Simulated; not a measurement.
# Elastic-constant calculation of MoTe2 (part 1 of 2)

System: MoTe2 (P6₃/mmc, 6 atoms in the cell).
Method: DFT, PBEsol, plane waves, PAW, no spin polarisation.

The structure derives from an entry of the Crystallography Open Database. Figures and captions count atoms from 1; the log counts them from 0 in places.

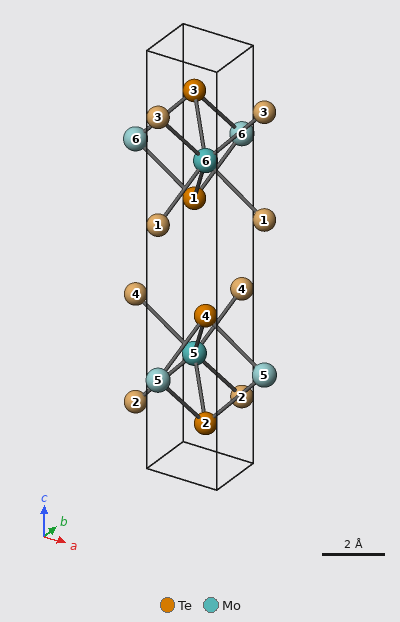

*The input geometry (ball-and-stick view of the cell of the calculation, seen slightly off an axis; neighbours outside the cell are drawn fainter; atoms are numbered from 1 in the order of the input).*

Near neighbours in the crystal (not all of them lie inside the picture): Te has 3 Mo at 2.71 Å; Mo has 6 Te at 2.71 Å.

Input:
```yaml
crystal:
  lattice:
    - [3.49403566152, 0.0, 0.0]
    - [-1.74701783076, 3.0259236446, 0.0]
    - [0.0, 0.0, 14.00698417091]
  atoms:
    - { symbol: Te, position: [0.333333333333, 0.666666666667, 0.621114762993] }
    - { symbol: Te, position: [0.666666666667, 0.333333333333, 0.121114762993] }
    - { symbol: Te, position: [0.333333333333, 0.666666666667, 0.878885237007] }
    - { symbol: Te, position: [0.666666666667, 0.333333333333, 0.378885237007] }
    - { symbol: Mo, position: [0.333333333333, 0.666666666667, 0.25] }
    - { symbol: Mo, position: [0.666666666667, 0.333333333333, 0.75] }
kpoints:
  mp_grid: { grid: [8, 8, 2] }
scf:
  occupations: { method: fixed }
  eigensolver: { kind: davidson }
hamiltonian:
  xc: pbesol
  pseudopotentials: { kind: paw }
elastic:
  mode: clamped_ion
  stencil: two_point
  amplitude: 0.008
```

Launch command:
```bash
dft run input.yaml --threads 2 --pin off --max-ram 6144MiB --backend cpu --events-out ev --progress --plain --runs-dir out
```

Output:
```
Engine: dft, x86_64-unknown-linux-gnu
Pseudopotentials: kind: paw
Pseudopotential: Te, paw, valence charge 16, recommended cutoff 420 eV (normal), Te.paw
Pseudopotential: Mo, paw, valence charge 14, recommended cutoff 420 eV (normal), Mo.paw
Functional definition: PBEsol
  exchange = pbesol_x
  correlation = pbesol_c
davidson cushion auto → on  (no smearing: the cushion is to keep the highest requested band from converging to the state above it; pin scf.eigensolver.cushion to override)
Crystal: 6 atoms, lattice volume = 148.091 Å³
Basis set: ecut = 420 eV, 2849 PW (Γ)
Bands: 56, of which v1, the nominal top of the filled ones, is band 46 counted from 1 (45 counted from 0)
Symmetry: 24 space group operations
Space group: P63/mmc (ITA 194), of the structure as read, at distance tolerance 5.3e-5 Å
k-points: 20 of 128
Non-local potential: Te, projectors of the file, l = 0: 2, l = 1: 2, l = 2: 2, l = 3: 2
Non-local potential: Mo, projectors of the file, l = 0: 3, l = 1: 2, l = 2: 2, l = 3: 1
PAW form: soft (Blöchl's): semilocal exchange-correlation on the pseudo side does not see the compensation charge
PAW frozen core: Te, regenerated for the run's functional, and the local potential with it (the file was generated under x = pbe(κ = 0.804, μ = 0.2195149727645171), c = pbe(β = 0.06672455060314922))
PAW frozen core: Mo, regenerated for the run's functional, and the local potential with it (the file was generated under x = pbe(κ = 0.804, μ = 0.2195149727645171), c = pbe(β = 0.06672455060314922))
PAW one-centre angular grid: Te, 590 points (default); XC on 64 Gauss nodes
PAW one-centre angular grid: Mo, 590 points (default); XC on 64 Gauss nodes
Initial density: superposition of atomic densities (neutral atoms: chi_scale 0, normalization atom), corrected by the library's trained network
Initial wavefunctions: pseudopotential atomic-orbital guess
Functional: x = pbesol(κ = 0.804, μ = 0.12345679012345678), c = pbesol(β = 0.046)
SCF iter   1: F=—  HF=-37402.713204 eV  |F-HF|=—  |Δ(HF+E_count)|=         —  Δρ=5.56e-3  dr2=3.47e-2  ethr=1.77e-3  ⟨swp⟩=7.7  Hψ=4659  notcnv=0
preconditioner: auto → Resta (q_TF=auto, 2.520 Å⁻¹)  ε∞=6.9  [insulator: Δε(μ)=0.815 eV  Ē_g=7.558 eV  n_scr=52 (ndim 8)  ℏωp=18.3 eV  f_vac=0.021  ε∞_Penn≈6.9]
SCF iter   2: F=—  HF=-37402.714461 eV  |F-HF|=—  |Δ(HF+E_count)|=   1.26e-3  Δρ=2.83e-3  dr2=1.00e-2  ethr=3.77e-5  ⟨swp⟩=4.2  Hψ=2929  notcnv=0  defer=1
SCF iter   3: F=—  HF=-37402.715205 eV  |F-HF|=—  |Δ(HF+E_count)|=   7.44e-4  Δρ=1.68e-3  dr2=1.95e-3  ethr=1.09e-5  ⟨swp⟩=3.0  Hψ=2566  notcnv=0
SCF iter   4: F=—  HF=-37402.715953 eV  |F-HF|=—  |Δ(HF+E_count)|=   7.48e-4  Δρ=7.56e-4  dr2=4.16e-4  ethr=2.12e-6  ⟨swp⟩=3.0  Hψ=2539  notcnv=0
iter 5 solved again at ethr=3.80e-8 eV; its pass at ethr=4.52e-7 eV (dr2=3.50e-5 eV) is discarded
SCF iter   5: F=—  HF=-37402.716141 eV  |F-HF|=—  |Δ(HF+E_count)|=   1.88e-4  Δρ=1.63e-4  dr2=3.52e-5  ethr=3.80e-8  ⟨swp⟩=3.0  Hψ=5466  notcnv=0
SCF iter   6: F=—  HF=-37402.716165 eV  |F-HF|=—  |Δ(HF+E_count)|=   2.44e-5  Δρ=2.92e-5  dr2=1.36e-6  ethr=3.80e-8  ⟨swp⟩=3.0  Hψ=2859  notcnv=0
SCF iter   7: F=—  HF=-37402.716166 eV  |F-HF|=—  |Δ(HF+E_count)|=   4.95e-7  Δρ=9.24e-6  dr2=1.11e-7  ethr=1.48e-9  ⟨swp⟩=3.8  Hψ=3022  notcnv=0
SCF iter   8: F=—  HF=-37402.716166 eV  |F-HF|=—  |Δ(HF+E_count)|=   1.18e-8  Δρ=2.32e-6  dr2=6.69e-9  ethr=1.20e-10  ⟨swp⟩=3.2  Hψ=3369  notcnv=0
SCF iter   9: F=—  HF=-37402.716166 eV  |F-HF|=—  |Δ(HF+E_count)|=  9.17e-10  Δρ=7.87e-7  dr2=9.59e-10  ethr=7.27e-12  ⟨swp⟩=3.0  Hψ=3204  notcnv=0
SCF iter  10: F=—  HF=-37402.716166 eV  |F-HF|=—  |Δ(HF+E_count)|=  2.04e-10  Δρ=1.85e-7  dr2=4.64e-11  ethr=1.51e-12 (applied; sched 1.04e-12)  ⟨swp⟩=3.0  Hψ=2759  notcnv=0
SCF iter  11: F=—  HF=-37402.716166 eV  |F-HF|=—  |Δ(HF+E_count)|=  7.28e-12  Δρ=4.12e-8  dr2=2.29e-12  ethr=1.33e-12 (applied; sched 1.00e-12)  ⟨swp⟩=2.0  Hψ=2480  notcnv=0
SCF iter  12: F=—  HF=-37402.716166 eV  |F-HF|=—  |Δ(HF+E_count)|=  2.18e-11  Δρ=2.01e-8  dr2=4.58e-13  ethr=1.33e-12 (applied; sched 1.00e-12)  ⟨swp⟩=2.0  Hψ=2480  notcnv=0
SCF iter  13: F=—  HF=-37402.716166 eV  |F-HF|=—  |Δ(HF+E_count)|=  1.46e-11  Δρ=1.08e-8  dr2=1.23e-13  ethr=1.33e-12 (applied; sched 1.00e-12)  ⟨swp⟩=2.0  Hψ=2480  notcnv=0
SCF iter  14: F=-37402.716166 eV  HF=-37402.716166 eV  |F-HF|=0.00e0  |Δ(HF+E_count)|=  1.46e-11  Δρ=3.41e-9  dr2=1.30e-14  ethr=1.33e-12 (applied; sched 1.00e-12)  ⟨swp⟩=2.0  Hψ=2480  notcnv=0
SCF 1 converged in 14 iterations: F = -37402.716166 eV  dr2 = 1.30e-14
  Residual-converged pass: ⟨swp⟩=4.0  Hψ=3226  notcnv=0  max |occ|·‖R‖ = 9.8e-9 eV (tolerance 1.0e-8 eV)  dr2=1.18e-14  dr2_onsite=1.01e-14  max |Δocc| = 0.0e0
  greatest PAW one-centre occupation: 0.999 electrons in one spin orbital (limit 2), on the Mo atom at site 5 (counted from 0), in its partial waves of l = 0
Crystal: 6 atoms, lattice volume = 146.907 Å³
Basis set: ecut = 420 eV, 2837 PW (Γ)
Symmetry: 8 space group operations
k-points: 42 of 128
Initial density: handed on by an earlier stage of this run
Initial wavefunctions: those handed on with the density
iter 1 solved again at ethr=3.10e-6 eV; its pass at ethr=1.00e-1 eV (dr2=2.85e-3 eV) is discarded
SCF iter   1: F=—  HF=-37402.711427 eV  |F-HF|=—  |Δ(HF+E_count)|=         —  Δρ=6.90e-4  dr2=1.94e-3  ethr=3.10e-6  ⟨swp⟩=6.3  Hψ=15197  notcnv=0  defer=36
preconditioner: auto → Resta (q_TF=auto, 2.524 Å⁻¹)  ε∞=6.9  [insulator: Δε(μ)=0.829 eV  Ē_g=7.587 eV  n_scr=52 (ndim 8)  ℏωp=18.4 eV  f_vac=0.014  ε∞_Penn≈6.9]
SCF iter   2: F=—  HF=-37402.711192 eV  |F-HF|=—  |Δ(HF+E_count)|=   2.35e-4  Δρ=4.10e-4  dr2=3.16e-4  ethr=2.11e-6  ⟨swp⟩=3.4  Hψ=5435  notcnv=0  defer=4
SCF iter   3: F=—  HF=-37402.711136 eV  |F-HF|=—  |Δ(HF+E_count)|=   5.52e-5  Δρ=1.97e-4  dr2=1.32e-4  ethr=3.44e-7  ⟨swp⟩=3.0  Hψ=5685  notcnv=0
iter 4 solved again at ethr=2.49e-9 eV; its pass at ethr=1.43e-7 eV (dr2=2.29e-6 eV) is discarded
SCF iter   4: F=—  HF=-37402.711114 eV  |F-HF|=—  |Δ(HF+E_count)|=   2.24e-5  Δρ=4.51e-5  dr2=2.35e-6  ethr=2.49e-9  ⟨swp⟩=4.0  Hψ=11950  notcnv=0  defer=1
SCF iter   5: F=—  HF=-37402.711114 eV  |F-HF|=—  |Δ(HF+E_count)|=   7.42e-8  Δρ=9.13e-6  dr2=1.41e-7  ethr=2.49e-9  ⟨swp⟩=2.7  Hψ=5250  notcnv=0
SCF iter   6: F=—  HF=-37402.711114 eV  |F-HF|=—  |Δ(HF+E_count)|=   2.91e-8  Δρ=3.39e-6  dr2=2.14e-8  ethr=1.53e-10  ⟨swp⟩=3.2  Hψ=7124  notcnv=0
SCF iter   7: F=—  HF=-37402.711114 eV  |F-HF|=—  |Δ(HF+E_count)|=   4.82e-9  Δρ=9.42e-7  dr2=2.43e-9  ethr=2.32e-11  ⟨swp⟩=3.0  Hψ=6038  notcnv=0
SCF iter   8: F=—  HF=-37402.711114 eV  |F-HF|=—  |Δ(HF+E_count)|=  3.93e-10  Δρ=2.75e-7  dr2=1.31e-10  ethr=2.64e-12  ⟨swp⟩=3.0  Hψ=5800  notcnv=0
SCF iter   9: F=—  HF=-37402.711114 eV  |F-HF|=—  |Δ(HF+E_count)|=  8.00e-11  Δρ=9.77e-8  dr2=1.48e-11  ethr=1.34e-12 (applied; sched 1.00e-12)  ⟨swp⟩=2.7  Hψ=5251  notcnv=0
SCF iter  10: F=—  HF=-37402.711114 eV  |F-HF|=—  |Δ(HF+E_count)|=  1.46e-11  Δρ=2.59e-8  dr2=1.17e-12  ethr=1.32e-12 (applied; sched 1.00e-12)  ⟨swp⟩=2.0  Hψ=5208  notcnv=0
SCF iter  11: F=—  HF=-37402.711114 eV  |F-HF|=—  |Δ(HF+E_count)|=  7.28e-12  Δρ=9.88e-9  dr2=1.41e-13  ethr=1.32e-12 (applied; sched 1.00e-12)  ⟨swp⟩=2.0  Hψ=5208  notcnv=0
SCF iter  12: F=-37402.711114 eV  HF=-37402.711114 eV  |F-HF|=0.00e0  |Δ(HF+E_count)|=    0.00e0  Δρ=4.30e-9  dr2=1.76e-14  ethr=1.32e-12 (applied; sched 1.00e-12)  ⟨swp⟩=2.0  Hψ=5208  notcnv=0
SCF 2 converged in 12 iterations: F = -37402.711114 eV  dr2 = 1.76e-14
  Residual-converged pass: ⟨swp⟩=4.0  Hψ=7159  notcnv=0  max |occ|·‖R‖ = 9.7e-9 eV (tolerance 1.0e-8 eV)  dr2=2.45e-14  dr2_onsite=1.12e-14  max |Δocc| = 0.0e0
Crystal: 6 atoms, lattice volume = 149.276 Å³
Basis set: ecut = 420 eV, 2893 PW (Γ)
iter 1 solved again at ethr=1.01e-8 eV; its pass at ethr=1.00e-1 eV (dr2=9.31e-6 eV) is discarded
SCF iter   1: F=—  HF=-37402.711279 eV  |F-HF|=—  |Δ(HF+E_count)|=         —  Δρ=1.97e-4  dr2=7.29e-6  ethr=1.01e-8  ⟨swp⟩=7.0  Hψ=13400  notcnv=0  defer=75
preconditioner: auto → Resta (q_TF=auto, 2.517 Å⁻¹)  ε∞=6.9  [insulator: Δε(μ)=0.798 eV  Ē_g=7.498 eV  n_scr=52 (ndim 8)  ℏωp=18.2 eV  f_vac=0.015  ε∞_Penn≈6.9]
SCF iter   2: F=—  HF=-37402.711411 eV  |F-HF|=—  |Δ(HF+E_count)|=   1.32e-4  Δρ=9.98e-5  dr2=1.50e-6  ethr=7.92e-9  ⟨swp⟩=4.2  Hψ=5727  notcnv=0  defer=39
SCF iter   3: F=—  HF=-37402.711442 eV  |F-HF|=—  |Δ(HF+E_count)|=   3.09e-5  Δρ=5.44e-5  dr2=3.29e-7  ethr=1.63e-9  ⟨swp⟩=3.8  Hψ=5555  notcnv=0  defer=14
SCF iter   4: F=—  HF=-37402.711453 eV  |F-HF|=—  |Δ(HF+E_count)|=   1.19e-5  Δρ=1.83e-5  dr2=4.31e-8  ethr=3.57e-10  ⟨swp⟩=3.0  Hψ=5259  notcnv=0  defer=6
iter 5 solved again at ethr=1.98e-12 eV; its pass at ethr=4.69e-11 eV (dr2=1.82e-9 eV) is discarded
SCF iter   5: F=—  HF=-37402.711455 eV  |F-HF|=—  |Δ(HF+E_count)|=   1.46e-6  Δρ=2.79e-6  dr2=1.72e-9  ethr=1.98e-12  ⟨swp⟩=3.4  Hψ=11396  notcnv=0  defer=1
SCF iter   6: F=—  HF=-37402.711455 eV  |F-HF|=—  |Δ(HF+E_count)|=   3.33e-8  Δρ=2.20e-7  dr2=5.18e-11  ethr=1.87e-12  ⟨swp⟩=3.0  Hψ=5313  notcnv=0
SCF iter   7: F=—  HF=-37402.711455 eV  |F-HF|=—  |Δ(HF+E_count)|=  8.00e-11  Δρ=3.42e-8  dr2=3.42e-12  ethr=1.33e-12 (applied; sched 1.00e-12)  ⟨swp⟩=2.0  Hψ=5208  notcnv=0
SCF iter   8: F=—  HF=-37402.711455 eV  |F-HF|=—  |Δ(HF+E_count)|=    0.00e0  Δρ=1.06e-8  dr2=2.13e-13  ethr=1.33e-12 (applied; sched 1.00e-12)  ⟨swp⟩=2.0  Hψ=5208  notcnv=0
SCF iter   9: F=-37402.711455 eV  HF=-37402.711455 eV  |F-HF|=7.28e-12  |Δ(HF+E_count)|=  7.28e-12  Δρ=2.55e-9  dr2=1.14e-14  ethr=1.33e-12 (applied; sched 1.00e-12)  ⟨swp⟩=2.0  Hψ=5208  notcnv=0
SCF 3 converged in 9 iterations: F = -37402.711455 eV  dr2 = 1.14e-14
  Residual-converged pass: ⟨swp⟩=4.0  Hψ=7442  notcnv=0  reapply=1  max |occ|·‖R‖ = 9.6e-9 eV (tolerance 1.0e-8 eV)  dr2=1.80e-14  dr2_onsite=1.65e-15  max |Δocc| = 0.0e0
iter 1 solved again at ethr=2.51e-6 eV; its pass at ethr=1.00e-1 eV (dr2=2.31e-3 eV) is discarded
SCF iter   1: F=—  HF=-37402.709945 eV  |F-HF|=—  |Δ(HF+E_count)|=         —  Δρ=6.38e-4  dr2=1.03e-3  ethr=2.51e-6  ⟨swp⟩=6.2  Hψ=7260  notcnv=0  defer=24
preconditioner: auto → Resta (q_TF=auto, 2.524 Å⁻¹)  ε∞=6.9  [insulator: Δε(μ)=0.784 eV  Ē_g=7.589 eV  n_scr=52 (ndim 8)  ℏωp=18.4 eV  f_vac=0.014  ε∞_Penn≈6.9]
SCF iter   2: F=—  HF=-37402.709835 eV  |F-HF|=—  |Δ(HF+E_count)|=   1.10e-4  Δρ=3.44e-4  dr2=2.36e-4  ethr=1.12e-6  ⟨swp⟩=3.6  Hψ=2639  notcnv=0  defer=7
SCF iter   3: F=—  HF=-37402.709807 eV  |F-HF|=—  |Δ(HF+E_count)|=   2.78e-5  Δρ=1.96e-4  dr2=7.41e-5  ethr=2.56e-7  ⟨swp⟩=3.0  Hψ=2527  notcnv=0  defer=4
iter 4 solved again at ethr=5.57e-9 eV; its pass at ethr=8.05e-8 eV (dr2=5.13e-6 eV) is discarded
SCF iter   4: F=—  HF=-37402.709796 eV  |F-HF|=—  |Δ(HF+E_count)|=   1.18e-5  Δρ=4.61e-5  dr2=4.91e-6  ethr=5.57e-9  ⟨swp⟩=3.3  Hψ=5108  notcnv=0  defer=3
SCF iter   5: F=—  HF=-37402.709795 eV  |F-HF|=—  |Δ(HF+E_count)|=   3.10e-7  Δρ=1.27e-5  dr2=3.59e-7  ethr=5.34e-9  ⟨swp⟩=3.0  Hψ=2628  notcnv=0
SCF iter   6: F=—  HF=-37402.709795 eV  |F-HF|=—  |Δ(HF+E_count)|=   1.66e-7  Δρ=3.53e-6  dr2=3.40e-8  ethr=3.90e-10  ⟨swp⟩=3.4  Hψ=2937  notcnv=0  defer=2
SCF iter   7: F=—  HF=-37402.709795 eV  |F-HF|=—  |Δ(HF+E_count)|=   1.90e-8  Δρ=1.12e-6  dr2=2.93e-9  ethr=3.69e-11  ⟨swp⟩=3.4  Hψ=2844  notcnv=0
SCF iter   8: F=—  HF=-37402.709795 eV  |F-HF|=—  |Δ(HF+E_count)|=  7.64e-10  Δρ=2.94e-7  dr2=2.01e-10  ethr=3.19e-12  ⟨swp⟩=3.4  Hψ=3137  notcnv=0
SCF iter   9: F=—  HF=-37402.709795 eV  |F-HF|=—  |Δ(HF+E_count)|=  2.18e-11  Δρ=9.38e-8  dr2=1.25e-11  ethr=1.34e-12 (applied; sched 1.00e-12)  ⟨swp⟩=2.3  Hψ=2488  notcnv=0
SCF iter  10: F=—  HF=-37402.709795 eV  |F-HF|=—  |Δ(HF+E_count)|=  7.28e-12  Δρ=2.66e-8  dr2=9.17e-13  ethr=1.32e-12 (applied; sched 1.00e-12)  ⟨swp⟩=2.0  Hψ=2480  notcnv=0
SCF iter  11: F=—  HF=-37402.709795 eV  |F-HF|=—  |Δ(HF+E_count)|=    0.00e0  Δρ=9.39e-9  dr2=1.89e-13  ethr=1.32e-12 (applied; sched 1.00e-12)  ⟨swp⟩=2.0  Hψ=2480  notcnv=0
SCF iter  12: F=-37402.709795 eV  HF=-37402.709795 eV  |F-HF|=1.46e-11  |Δ(HF+E_count)|=    0.00e0  Δρ=4.23e-9  dr2=2.05e-14  ethr=1.32e-12 (applied; sched 1.00e-12)  ⟨swp⟩=2.0  Hψ=2480  notcnv=0
SCF 4 converged in 12 iterations: F = -37402.709795 eV  dr2 = 2.05e-14
  Residual-converged pass: ⟨swp⟩=4.0  Hψ=3395  notcnv=0  max |occ|·‖R‖ = 9.6e-9 eV (tolerance 1.0e-8 eV)  dr2=1.59e-14  dr2_onsite=1.07e-14  max |Δocc| = 0.0e0
Basis set: ecut = 420 eV, 2897 PW (Γ)
iter 1 solved again at ethr=4.61e-9 eV; its pass at ethr=1.00e-1 eV (dr2=4.24e-6 eV) is discarded
```

Run time: the run behind this (6 atoms in its input) took 42 s of wall time on 2 threads of Intel Xeon 6975P-C (Granite Rapids), with a peak memory of 0.68 GiB. The host was shared, so the time is rough. The program was a development build.
